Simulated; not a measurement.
# ZrSe₂: absorption of a single sheet

A sheet of ZrSe₂, a = 3.801 Å in the plane. Its cell was built from a single layer of TiSe₂, with all Ti replaced by Zr. The run used PBE, for independent particles, on a mesh of 15 × 15 × 1 k-points, with Gaussian lines of 0.17 eV full width. The curve is for a free sheet in a vacuum, with light falling on it at a right angle.

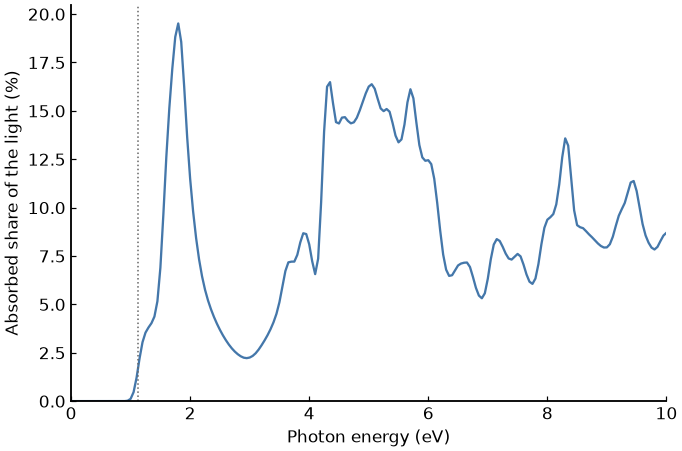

The dotted line marks the smallest vertical gap on the mesh, 1.13 eV. In the range drawn absorption is strongest at 1.8 eV, where the sheet takes up 19.5 % of the light.

The attraction between electron and hole, which binds excitons especially strongly in sheets, is left out. Local fields are left out too. The smallest gap of all, 0.51 eV on the mesh, is indirect; the weak absorption that sets in there needs phonons and is missing here. PBE as a rule gives too small a gap, which the missing attraction, strong in sheets, offsets in part.

Values given without a source come from calculations.

The run (SCF and optical response, PBE, ZrSe2, 3 atoms, k-mesh 8×8×1, cutoff 420 eV, dense mesh 15×15×1) took 14 s on 4 threads of AMD EPYC 9R45 (Zen 5), shared host.
